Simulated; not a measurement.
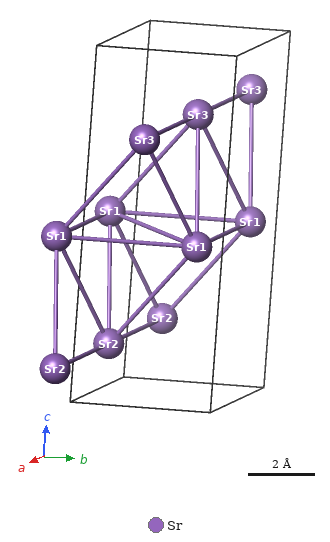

**Figure 1.** The input geometry (ball-and-stick view of the reduced cell, repeated 2 × 1 × 1, seen slightly off an axis; atoms are numbered from 1 in the order of the input). Near neighbours in the crystal (not all of them lie inside the picture): Sr has 12 Sr at 4.32 to 4.33 Å.

# Single-point calculation, with input and output: Sr

Sr (3 atoms in the cell), computed with DFT PBE, scalar-relativistic, plane waves, PAW; levels and slopes on a dense k mesh at the converged density, no spin polarisation.

The structure derives from a Materials Project entry. Figures and captions count atoms from 1; the log counts them from 0 in places.

Input file
```yaml
crystal:
  lattice:
    - [3.7437412, -2.16363455, 0.0]
    - [3.7437412, 2.16363455, 0.0]
    - [-2.52493139, 0.0, 10.58015237]
  atoms:
    - { symbol: Sr, position: [0.0, 0.0, 0.5] }
    - { symbol: Sr, position: [0.22234435, 0.22234435, 0.16667078] }
    - { symbol: Sr, position: [0.77765565, 0.77765565, 0.83332922] }
basis:
  ecutwfc: 420
kpoints:
  mp_grid: { grid: [10, 10, 4] }
hamiltonian:
  xc: pbe
scf:
  occupations: { method: gaussian, width: 0.05 }
output:
  forces: true
  eigenvalues: true
  eigenstates:
    nscf_kmesh: { grid: [20, 20, 8] }
    top_band: c6
    de_dk: true
    localisation: false
  stress: true
checkpoint:
  write: ck
  compress: false
  write_wavefunctions: false
  write_every: 100000
```

Launched with:
```bash
dft run input.yaml --threads 1 --pin off --max-ram 3072MiB --backend cpu --events-out ev --progress --plain --runs-dir out
```

The program's output
```
Engine: dft, aarch64-unknown-linux-gnu
Pseudopotentials: kind: paw
Pseudopotential: Sr, paw, valence charge 10, recommended cutoff 420 eV (normal), Sr.paw
Functional definition: PBE
  parameter kappa = 0.804
  parameter beta = 0.06672455060314922
  exchange = pbe_x(kappa = kappa, mu = beta*pi^2/3)
  correlation = pbe_c(beta = beta)
Crystal: 3 atoms, lattice volume = 171.400 Å³
Basis set: ecut = 420 eV, 3369 PW (Γ), exchange–correlation on 60×60×150 points (8 copies of the dense FFT grid, shifted against one another)
Bands: 19, of which v1, the nominal top of the filled ones, is band 15 counted from 1 (14 counted from 0)
Symmetry: 4 space group operations
Space group: C2/m (ITA 12), of the structure as read, at distance tolerance 5.6e-5 Å
k-points: 117 of 400
Non-local potential: Sr, projectors of the file, l = 0: 3, l = 1: 2, l = 2: 2
PAW form: soft (Blöchl's): semilocal exchange-correlation on the pseudo side does not see the compensation charge
PAW one-centre angular grid: Sr, 110 points (default); XC on 64 Gauss nodes
Initial density: superposition of atomic densities (neutral atoms: chi_scale 0, normalization atom), corrected by the library's trained network
Initial wavefunctions: pseudopotential atomic-orbital guess
Functional: x = pbe(κ = 0.804, μ = 0.2195149727645171), c = pbe(β = 0.06672455060314922)
SCF iter   1: F=—  HF=-10632.646893 eV  |F-HF|=—  |Δ(HF+E_count)|=         —  Δρ=1.48e-3  dr2=8.86e-3  ethr=1.77e-3  ⟨swp⟩=8.7  Hψ=13273  notcnv=0
preconditioner: auto → Kerker (q_TF=auto, 2.041 Å⁻¹)  [metal: Δε(μ)=0.002 eV  Ē_g=1.964 eV  σ=0.050 eV  W_gap=0.03  n_scr=30 (ndim 8)  ℏωp=6.9 eV  f_vac=0.000  D(μ)=5.42/eV (n_scr^D=44)]
SCF iter   2: F=—  HF=-10632.647395 eV  |F-HF|=—  |Δ(HF+E_count)|=   5.03e-4  Δρ=1.05e-3  dr2=5.10e-3  ethr=2.95e-5  ⟨swp⟩=2.5  Hψ=4246  notcnv=0
SCF iter   3: F=—  HF=-10632.646762 eV  |F-HF|=—  |Δ(HF+E_count)|=   6.33e-4  Δρ=3.41e-4  dr2=4.97e-4  ethr=1.70e-5  ⟨swp⟩=1.0  Hψ=2226  notcnv=0
SCF iter   4: F=—  HF=-10632.646676 eV  |F-HF|=—  |Δ(HF+E_count)|=   8.62e-5  Δρ=1.16e-4  dr2=1.09e-5  ethr=1.66e-6  ⟨swp⟩=1.8  Hψ=2366  notcnv=0
SCF iter   5: F=—  HF=-10632.646696 eV  |F-HF|=—  |Δ(HF+E_count)|=   2.04e-5  Δρ=1.36e-5  dr2=4.61e-7  ethr=3.65e-8  ⟨swp⟩=3.0  Hψ=4381  notcnv=0
SCF iter   6: F=—  HF=-10632.646505 eV  |F-HF|=—  |Δ(HF+E_count)|=   1.91e-4  Δρ=4.17e-6  dr2=5.86e-8  ethr=1.54e-9  ⟨swp⟩=2.5  Hψ=3921  notcnv=0
SCF iter   7: F=—  HF=-10632.646505 eV  |F-HF|=—  |Δ(HF+E_count)|=   8.47e-9  Δρ=1.19e-6  dr2=2.77e-9  ethr=1.95e-10  ⟨swp⟩=2.5  Hψ=3672  notcnv=0
SCF iter   8: F=—  HF=-10632.646505 eV  |F-HF|=—  |Δ(HF+E_count)|=  2.89e-10  Δρ=2.58e-7  dr2=1.09e-10  ethr=9.23e-12  ⟨swp⟩=2.7  Hψ=3966  notcnv=0
SCF iter   9: F=-10632.646505 eV  HF=-10632.646505 eV  |F-HF|=9.09e-12  |Δ(HF+E_count)|=  7.28e-11  Δρ=4.78e-8  dr2=3.89e-12  ethr=1.00e-12  ⟨swp⟩=8.2  Hψ=13945  notcnv=0
SCF 1 converged in 9 iterations: F = -10632.646505 eV  dr2 = 3.89e-12
  greatest PAW one-centre occupation: 0.988 electrons in one spin orbital (limit 2), on the Sr atom at site 0 (counted from 0), in its partial waves of l = 0
```

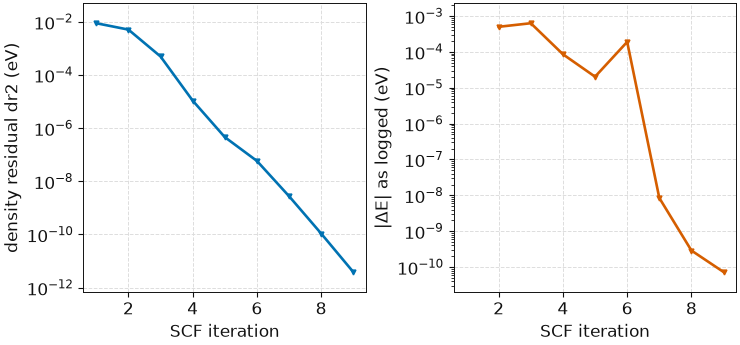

**Figure 2.** Convergence of the self-consistent field: density residual dr2 and size of the energy change against the SCF iteration. The residual falls at every step.

```
NSCF: frozen V_eff on 852 k-points
SCF converged after 9 iterations
Free energy (F): -10632.646505 eV
Harris-Foulkes:  -10632.646505 eV  (|F-HF|=9.09e-12)
Internal energy: -10632.639675 eV  (E = F + TS)
E sigma→0 (E₀):  -10632.643090 eV
Entropy (-TS):   -0.006830 eV (-2.277 meV/atom)
Fermi energy:    4.855991 eV
--- Per-component energies (eV) ---
  E_band       = -418.231292
  E_kinetic    = 723.293380
  E_local      = -2343.980611  (includes V_loc(G=0)·N_el)
  E_nonlocal   = 608.539995
  E_hartree    = 596.591179
  E_xc         = -513.222505
  E_vxc        = -477.120778  (∫ρ·V_xc dr)
  E_paw        = -8084.138366  (= ΣΔE_a)
  E_vpaw       = -122.145623  (= ΣTr[D̂ρ^β])
  E_aug_tail   = -0.000003  (compensation charges beyond the density's cutoff)
  E_ewald      = -1619.722743
  E_smearing   = -0.006830  (= −TS)
  E_closure    = -0.000000  (closes the sum)
  Σ components = -10632.646505   (vs F -10632.646505, Δ=0.00e0)
--- Forces (eV/Å), atoms counted from 1 ---
  atom   1  Sr     0.00000000     0.00000000     0.00000000
  atom   2  Sr    -0.00018293     0.00000000     0.00622153
  atom   3  Sr     0.00018293    -0.00000000    -0.00622153
  max |Σ_I F_I| component: 8.67e-19 eV/Å
--- Stress (GPa, compression-positive) ---
       -0.476587      -0.000000       0.034118
       -0.000000      -0.478506      -0.000000
        0.034118      -0.000000      -0.273047
  P = ⅓ Tr σ = -0.4094 GPa (-4.094 kbar)
--- Band table (eV; the first three rows and the last of 117) ---
  k-point 0: bands = ["-31.8488", "-31.8405", "-31.8396", "-13.8718", "-13.8696", "-13.7640", "-13.7636", "-13.7635", "-13.7634", "-13.7457", "-13.7457", "-13.7412", "1.2235", "2.7451", "2.7474", "5.5705", "5.5793", "7.0056", "7.0156"]
  k-point 1: bands = ["-31.8481", "-31.8430", "-31.8379", "-13.9015", "-13.8281", "-13.7681", "-13.7678", "-13.7577", "-13.7576", "-13.7530", "-13.7473", "-13.7473", "1.3316", "2.1364", "3.3685", "5.1030", "6.0758", "6.9530", "7.0206"]
  k-point 2: bands = ["-31.8463", "-31.8455", "-31.8371", "-13.9127", "-13.7861", "-13.7838", "-13.7697", "-13.7694", "-13.7518", "-13.7517", "-13.7517", "-13.7515", "1.6456", "1.6463", "3.7108", "4.8325", "6.5555", "6.5735", "7.0020"]
  k-point 116: bands = ["-31.8373", "-31.8348", "-31.8337", "-13.9115", "-13.8980", "-13.8889", "-13.8157", "-13.8005", "-13.7991", "-13.7987", "-13.7746", "-13.7694", "3.7043", "4.1521", "4.1719", "4.8833", "5.1005", "5.1901", "5.8591"]
--- Fermi surface from the table of eigenstates, both spin states counted (twice the sheets' area in a run without spin) ---
  How far the three rows differ hints at the mesh's error and does not bound it.
  reading                E - E_F (eV)   area (Å⁻²)  resistivity times mean free path along x, y, z (Ω·m²), under one mean free path over the surface
  by tetrahedra               -0.0032        6.819  6.2385e-15  6.5454e-15  2.8159e-15
  by the states' slopes        0.0009       10.665  4.0798e-15  3.8427e-15  1.8479e-15
  on every second point       -0.0004        2.960  1.5634e-14  1.7334e-14  6.2949e-15
```

Key numbers

| quantity | value |
| --- | --- |
| outcome | converged |
| space group (tolerance 0.01 Å) | C2/m (12) |
| electrons treated | 30 |
| free energy | −10632.6465 eV |
| Fermi energy | 4.856 eV |
| pressure | −0.41 GPa |
| largest force (length of the vector) | 0.006 eV/Å |
| hardware | 1 thread of Arm Neoverse V2, 24 GiB of memory available, shared host |
| wall time | 2 min |
| peak memory | 1.5 GiB |
